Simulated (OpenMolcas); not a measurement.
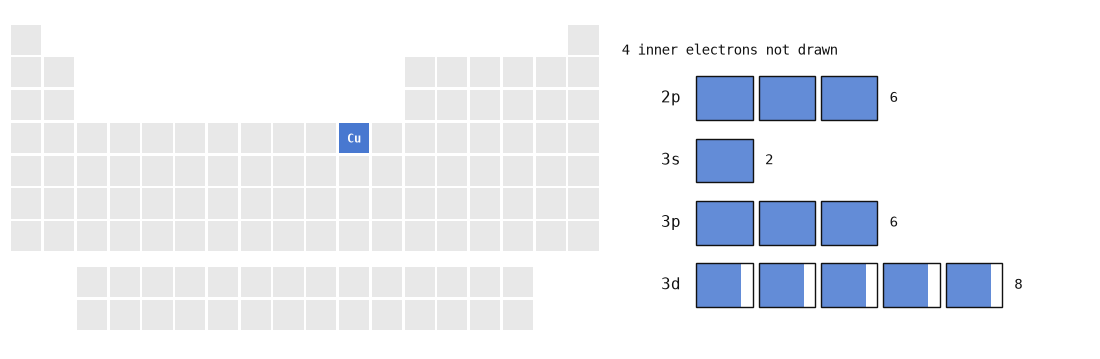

Left, the place of copper in the periodic table; right, the outer shells of the leading configuration of the lowest level: a box for each of the 2l + 1 orbitals, shaded by the share of the shell that is filled, with the electron count at the right.

## Multiconfigurational calculation for Cu³⁺

- system: Cu³⁺, among 6 point charges of −1.3 e at 1.65 Å, octahedron (Oh), whose field is part of the energies.
- method: state-averaged CASSCF, active space 8 electrons in the shell 3d, basis ANO-RCC-VDZP, DKH2 scalar Hamiltonian, spin-orbit coupling by RASSI with atomic mean-field integrals (OpenMolcas)

**Results in brief**

| quantity | value |
| --- | --- |
| outcome | converged |
| energy of the lowest spin-free term | −1658.44978 hartree |
| energy of the lowest spin-orbit level | −1658.45163 hartree |
| largest spread among components of a term | 0.0 cm⁻¹ |
| hardware | 1 thread of Arm Neoverse V1, 24 GiB of memory available, shared host |
| wall time | 5.4 s |

**Remarks**

Without dynamic correlation the splittings between terms come out too large, often by 20 to 50 %. To bear in mind: point charges lack covalency, field too small at true ligand charges.

**Input**
```
&GATEWAY
Coord
1

Cu 0.0 0.0 0.0
Basis=ANO-RCC-VDZP
Group=XYZ
NoMove
AngMom=0.0 0.0 0.0
AMFI
XField
3 Angstrom 0
1.650000 0.000000 0.000000 -1.300000
0.000000 1.650000 0.000000 -1.300000
0.000000 0.000000 1.650000 -1.300000
&SEWARD
&RASSCF
FileOrb=start.orb
Symmetry=1
Spin=3
nActEl=8 0 0
Inactive=3 6
Ras2=5 0
CIRoot=10 10 1
SDav=10
CIMx=300
Iter=120 100
PrWF=0.3
OrbListing=Nothing
MaxOrb=0
>>> COPY $Project.JobIph JOB001
&RASSCF
FileOrb=start.orb
Symmetry=1
Spin=1
nActEl=8 0 0
Inactive=3 6
Ras2=5 0
CIRoot=15 15 1
SDav=15
CIMx=300
Iter=120 100
PrWF=0.3
OrbListing=Nothing
MaxOrb=0
>>> COPY $Project.JobIph JOB002
&RASSI
NrOfJobIphs=2 10 15
1 2 3 4 5 6 7 8 9 10
1 2 3 4 5 6 7 8 9 10 11 12 13 14 15
IphNames
JOB001
JOB002
EJob
SpinOrbit
DIPRint=1.0
SOCoupling=1000.0
Subsets=2
Property=9
'ANGMOM' 1 'ANGMOM' 2 'ANGMOM' 3 'MLTPL  1' 1 'MLTPL  1' 2 'MLTPL  1' 3
'AMFI' 1 'AMFI' 2 'AMFI' 3
SOProperty=3
'ANGMOM' 1 'ANGMOM' 2 'ANGMOM' 3
```

The file start.orb holds starting orbitals from an earlier step. A driver script formed the levels outside the program, from RASSI's spin-orbit matrix and the active-space energies, averaged over the components of each term or state.

Launched with:
```bash
OMP_NUM_THREADS=1 MOLCAS_MEM=1689 MOLCAS_PROJECT=a pymolcas a.inp > a.log  # once for each step of the input, in one work folder
```

**The program's output (extracts)**
```
--- SEWARD ---
Basis set label: CU.ANO-RCC...5S4P2D1F.

      Electronic valence basis set:
      ------------------
      Associated Effective Charge  29.000000 au
      Associated Actual Charge     29.000000 au
      Nuclear Model: Point charge

      Shell  nPrim  nBasis  Cartesian Spherical Contaminant
         s      21       5        X
         p      15       4        X
         d      10       2                 X
         f       6       1                 X
                  Relativistic Douglas-Kroll-Hess integrals:
                    - DKH order of Hamiltonian: 2
                    - DKH order of Properties : 0
                  Atomic mean-field integrals
--- RASSCF ---
Wave function specifications:
      -----------------------------

      Number of closed shell electrons          18
      Number of electrons in active shells       8
      Max number of holes in RAS1 space          0
      Max nr of electrons in RAS3 space          0
      Number of inactive orbitals                9
      Number of active orbitals                  5
      Number of secondary orbitals              20
      Spin quantum number                      1.0
      State symmetry                             1
Orbital specifications:
      -----------------------

      Symmetry species                           1   2
                                                ag  au
      Frozen orbitals                            0   0
      Inactive orbitals                          3   6
      Active orbitals                            5   0
      RAS1 orbitals                              0   0
      RAS2 orbitals                              5   0
      RAS3 orbitals                              0   0
      Secondary orbitals                         7  13
      Deleted orbitals                           0   0
      Number of basis functions                 15  19
      Number of CSFs                            10
      Number of root(s) required                10
      Iter CI   SX   CI       RASSCF       Energy    max ROT     max BLB   max BLB  Level Ln srch  Step   QN
          iter iter root      energy       change     param      element    value   shift minimum  type update
 Nr of preliminary CI iterations:   1
      Total energies have been shifted. Add                -1000.00 au
        1   1    6    0  -657.99330186    0.00E+00  -1.52E-01*   8  15 1  7.77E-01*  0.00   0.00    SX    NO
        2   1    6    0  -658.28702096   -2.94E-01*  7.99E-02    6  12 2  4.83E-01*  0.14   0.00    SX    NO
        3   1    6    0  -658.34435919   -5.73E-02*  6.04E-02    4  10 2 -2.67E-01*  0.00   0.00    SX    NO
        4   1    6    0  -658.36518795   -2.08E-02*  4.86E-02    4  10 2  2.15E-01*  0.04   0.00    SX    NO
        5   1    5    0  -658.37570750   -1.05E-02* -1.98E-02    4  10 2 -1.71E-01*  0.00   0.55    LS   YES
        6   1    5    0  -658.39636112   -2.07E-02* -2.27E-03    8  15 1  1.49E-02*  0.00   1.10    QN   YES
        7   1    4    0  -658.39653133   -1.70E-04*  9.16E-05    6  12 2  7.42E-04*  0.00   0.97    QN   YES
        8   1    3    0  -658.39653161   -2.80E-07* -1.69E-05    6  13 1  6.01E-05   0.00   1.06    QN   YES
        9   1    3    0  -658.39653161   -3.93E-09  -3.66E-06    6  13 1  1.36E-05   0.00   1.15    QN   YES
      Convergence after  9 iterations
       10   1    3    0  -658.39653161   -1.04E-10  -3.66E-06    6  12 2 -1.15E-06   0.00   1.15    QN   YES
      Natural orbitals and occupation numbers for root  1
      sym 1:   2.000000   2.000000   1.000000   2.000000   1.000000
      Natural orbitals and occupation numbers for root  2
      sym 1:   2.000000   1.913826   1.913826   1.086174   1.086174
      Natural orbitals and occupation numbers for root  3
      sym 1:   1.138177   1.861823   1.138177   2.000000   1.861823
::    RASSCF root number  1 Total energy:  -1658.44977611
::    RASSCF root number  2 Total energy:  -1658.43048415
::    RASSCF root number  3 Total energy:  -1658.43048415
::    RASSCF root number  4 Total energy:  -1658.43048415
::    RASSCF root number  5 Total energy:  -1658.41547831
::    RASSCF root number  6 Total energy:  -1658.41547831
::    RASSCF root number  7 Total energy:  -1658.41547831
::    RASSCF root number  8 Total energy:  -1658.32588422
::    RASSCF root number  9 Total energy:  -1658.32588422
::    RASSCF root number 10 Total energy:  -1658.32588422
--- RASSCF ---
Wave function specifications:
      -----------------------------

      Number of closed shell electrons          18
      Number of electrons in active shells       8
      Max number of holes in RAS1 space          0
      Max nr of electrons in RAS3 space          0
      Number of inactive orbitals                9
      Number of active orbitals                  5
      Number of secondary orbitals              20
      Spin quantum number                      0.0
      State symmetry                             1
Orbital specifications:
      -----------------------

      Symmetry species                           1   2
                                                ag  au
      Frozen orbitals                            0   0
      Inactive orbitals                          3   6
      Active orbitals                            5   0
      RAS1 orbitals                              0   0
      RAS2 orbitals                              5   0
      RAS3 orbitals                              0   0
      Secondary orbitals                         7  13
      Deleted orbitals                           0   0
      Number of basis functions                 15  19
      Number of CSFs                            15
      Number of root(s) required                15
      Iter CI   SX   CI       RASSCF       Energy    max ROT     max BLB   max BLB  Level Ln srch  Step   QN
          iter iter root      energy       change     param      element    value   shift minimum  type update
 Nr of preliminary CI iterations:   1
      Total energies have been shifted. Add                -1000.00 au
        1   1    3    0  -658.30001325    0.00E+00   3.33E-03    6  13 1 -1.29E-02*  0.00   0.00    SX    NO
        2   1    5    0  -658.30008986   -7.66E-05* -2.18E-03    6  10 2 -1.11E-02*  0.00   0.00    SX    NO
        3   1    5    0  -658.30010861   -1.87E-05*  1.96E-03    6  10 2  7.94E-03*  0.00   0.00    SX    NO
        4   1    5    0  -658.30012135   -1.27E-05*  1.67E-03    6  10 2 -7.03E-03*  0.00   0.00    SX    NO
        5   1    5    0  -658.30013078   -9.43E-06*  7.66E-04    6  10 2  5.98E-03*  0.00   0.54    LS   YES
        6   1    3    0  -658.30015654   -2.58E-05* -4.02E-06    6  13 1 -2.44E-05   0.00   1.00    QN   YES
        7   1    2    0  -658.30015654   -4.57E-10  -2.79E-07    6  10 2 -2.37E-06   0.00   1.05    QN   YES
      Convergence after  7 iterations
        8   1    2    0  -658.30015654   -2.50E-12  -2.79E-07    6  10 2 -2.56E-07   0.00   1.05    QN   YES
      Natural orbitals and occupation numbers for root  1
      sym 1:   1.922872   1.783663   1.164292   1.164292   1.964881
      Natural orbitals and occupation numbers for root  2
      sym 1:   1.997281   1.858073   1.164292   1.164292   1.816063
      Natural orbitals and occupation numbers for root  3
      sym 1:   1.472986   1.389197   1.606272   1.542468   1.989077
::    RASSCF root number  1 Total energy:  -1658.35523364
::    RASSCF root number  2 Total energy:  -1658.35523364
::    RASSCF root number  3 Total energy:  -1658.34129884
::    RASSCF root number  4 Total energy:  -1658.34129884
::    RASSCF root number  5 Total energy:  -1658.34129884
::    RASSCF root number  6 Total energy:  -1658.30526827
::    RASSCF root number  7 Total energy:  -1658.30082644
::    RASSCF root number  8 Total energy:  -1658.30082644
::    RASSCF root number  9 Total energy:  -1658.30082644
::    RASSCF root number 10 Total energy:  -1658.29287393
::    RASSCF root number 11 Total energy:  -1658.29287393
::    RASSCF root number 12 Total energy:  -1658.28933515
::    RASSCF root number 13 Total energy:  -1658.28933515
::    RASSCF root number 14 Total energy:  -1658.28933515
::    RASSCF root number 15 Total energy:  -1658.10648337
--- RASSI ---
SPIN-FREE ENERGIES:
  (Shifted by EMIN (a.u.) =      -1658.4497761105)

 SF State       Relative EMIN(au)   Rel lowest level(eV)    D:o, cm**(-1)      L_eff

     1             0.0000000000        0.0000000000              0.0000         3.0
     2             0.0192919654        0.5249611222           4234.0970         3.0
     3             0.0192919654        0.5249611222           4234.0970         3.0
     4             0.0192919654        0.5249611222           4234.0970         3.0
     5             0.0342977977        0.9332906194           7527.4965         3.0
     6             0.0342977977        0.9332906194           7527.4965         3.0
     7             0.0342977977        0.9332906194           7527.4965         3.0
    11             0.0945424686        2.5726316291          20749.6734         2.2
    12             0.0945424686        2.5726316291          20749.6734         2.2
    13             0.1084772694        2.9518168767          23808.0087         2.1
    14             0.1084772694        2.9518168767          23808.0087         2.1
    15             0.1084772694        2.9518168767          23808.0087         2.1
    10             0.1238918914        3.3712701098          27191.1272         1.0
     8             0.1238918914        3.3712701098          27191.1272         1.0
     9             0.1238918914        3.3712701098          27191.1272         1.0
    16             0.1445078358        3.9322585362          31715.8040         4.0
    17             0.1489496746        4.0531271266          32690.6749         4.0
    18             0.1489496746        4.0531271266          32690.6749         4.0
    19             0.1489496746        4.0531271266          32690.6749         4.0
    20             0.1569021768        4.2695257364          34436.0474         3.9
    21             0.1569021768        4.2695257364          34436.0474         3.9
    22             0.1604409623        4.3658209940          35212.7210         4.0
    23             0.1604409623        4.3658209940          35212.7210         4.0
    24             0.1604409623        4.3658209940          35212.7210         4.0
    25             0.3432927414        9.3414713813          75344.0479         0.1
     Dipole printing threshold changed to   1.00000000E+00
Eigenvalues of complex Hamiltonian:
   -----------------------------------
  (Shifted by EMIN (a.u.) =      -1658.4497761105)

 SO State       Relative EMIN(au)   Rel lowest level(eV)    D:o, cm**(-1)     J-value

     1            -0.0018511885        0.0000000000              0.0000         2.8
     2            -0.0018511885        0.0000000000              0.0000         3.1
     3            -0.0018511885        0.0000000000              0.0000         2.8
     4             0.0156388939        0.4759293875           3838.6294         2.9
     5             0.0156388939        0.4759293875           3838.6294         3.2
     6             0.0169183892        0.5107462291           4119.4462         2.2
     7             0.0169183892        0.5107462291           4119.4462         3.2
     8             0.0169183892        0.5107462291           4119.4462         3.2
     9             0.0208231549        0.6170003181           4976.4432         2.3
    10             0.0208231549        0.6170003182           4976.4432         2.3
    11             0.0208231549        0.6170003181           4976.4432         2.3
    12             0.0214103117        0.6329776689           5105.3092         2.4
    13             0.0277738414        0.8061381323           6501.9425         3.2
    14             0.0322862296        0.9289264712           7492.2973         2.7
    15             0.0322862296        0.9289264712           7492.2973         2.6
    16             0.0322862296        0.9289264712           7492.2973         2.7
    17             0.0382350146        1.0908011559           8797.9046         2.1
    18             0.0382350146        1.0908011559           8797.9046         1.9
    19             0.0382350146        1.0908011559           8797.9046         2.1
    20             0.0390868558        1.1139809357           8984.8622         2.0
    21             0.0390868558        1.1139809357           8984.8622         1.5
    22             0.0942451631        2.6149149411          21090.7114         1.3
    23             0.0942451631        2.6149149411          21090.7114         2.1
    24             0.1063008282        2.9429663018          23736.6240         1.4
    25             0.1063008282        2.9429663017          23736.6240         1.8
    26             0.1063008282        2.9429663018          23736.6240         1.6
    27             0.1228193168        3.3924572751          27362.0132         1.1
    28             0.1228193168        3.3924572751          27362.0132         2.0
    29             0.1244106252        3.4357589826          27711.2650         1.8
    30             0.1244106252        3.4357589826          27711.2650         1.1
    31             0.1244106252        3.4357589826          27711.2650         1.8
    32             0.1260111856        3.4793124488          28062.5474         0.7
    33             0.1260111856        3.4793124488          28062.5474         1.0
    34             0.1260111856        3.4793124488          28062.5474         0.7
    35             0.1276127089        3.5228921191          28414.0412         0.1
    36             0.1446821262        3.9873746242          32160.3452         3.2
    37             0.1490971783        4.1075143144          33129.3372         3.8
    38             0.1490971783        4.1075143144          33129.3372         3.7
    39             0.1490971783        4.1075143144          33129.3372         1.6
    40             0.1571360703        4.3262637098          34893.6700         3.3
    41             0.1571360703        4.3262637098          34893.6700         2.8
Weights of the five most important spin-orbit-free states for each spin-orbit state.

 SO State  Total energy (au)           Spin-free states, spin, and weights
 -------------------------------------------------------------------------------------------------------
    1        -0.001851       1 1.0  0.9253    2 1.0  0.0320    3 1.0  0.0287    4 1.0  0.0121    5 1.0  0.0004
    2        -0.001851       1 1.0  0.9253    2 1.0  0.0314    4 1.0  0.0245    3 1.0  0.0169    5 1.0  0.0004
    3        -0.001851       1 1.0  0.9253    4 1.0  0.0362    3 1.0  0.0273    2 1.0  0.0094   14 0.0  0.0005
    4         0.015639       4 1.0  0.5295    2 1.0  0.2059    3 1.0  0.1674    5 1.0  0.0418    7 1.0  0.0287
    5         0.015639       3 1.0  0.4344    2 1.0  0.3959    4 1.0  0.0724    6 1.0  0.0388    7 1.0  0.0347
    6         0.016918       4 1.0  0.4529    2 1.0  0.4375    5 1.0  0.0389    6 1.0  0.0287    3 1.0  0.0269
    7         0.016918       3 1.0  0.4585    4 1.0  0.4421    6 1.0  0.0400    7 1.0  0.0359    2 1.0  0.0166
    8         0.016918       2 1.0  0.4632    3 1.0  0.4318    5 1.0  0.0370    7 1.0  0.0317    4 1.0  0.0223
    9         0.020823       3 1.0  0.4266    4 1.0  0.2556    2 1.0  0.1920    1 1.0  0.0723    7 1.0  0.0216
   10         0.020823       2 1.0  0.4307    4 1.0  0.4250    1 1.0  0.0723    5 1.0  0.0237    3 1.0  0.0186
   11         0.020823       3 1.0  0.4290    2 1.0  0.2516    4 1.0  0.1937    1 1.0  0.0723    7 1.0  0.0196
   12         0.021410       4 1.0  0.3333    3 1.0  0.3333    2 1.0  0.3333    1 1.0  0.0000    7 1.0  0.0000
```

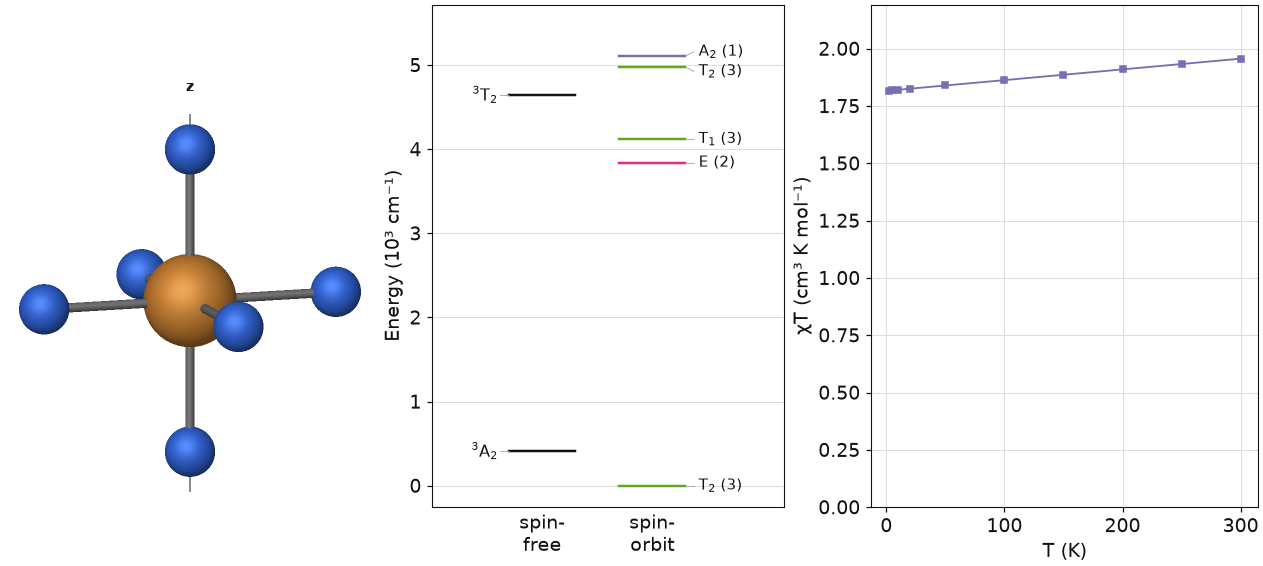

Cu³⁺ (3d⁸) among 6 point charges of −1.3 e at 1.65 Å, arranged as: octahedron (Oh), with its levels and susceptibility. Labels give the representation in O, Td, D4 or D3 as the site allows (double group for half-integer spin) where it could be assigned and, in brackets, the degeneracy; spin-free states, where drawn, share the zero of the spin-orbit levels. Powder susceptibility by Van Vleck's formula. The ground level is T₂, 3-fold degenerate, 100 % from states of spin multiplicity 3. The next level lies at 3,840 cm⁻¹ (E). The lowest spin-free state is ³A₂, from the free-ion F term; of the same spin there follows at 4,230 cm⁻¹ (³T₂) above it. χT is 1.82 cm³ K mol⁻¹ at 2 K and 1.96 at 300 K, an effective moment of 3.96 μB.
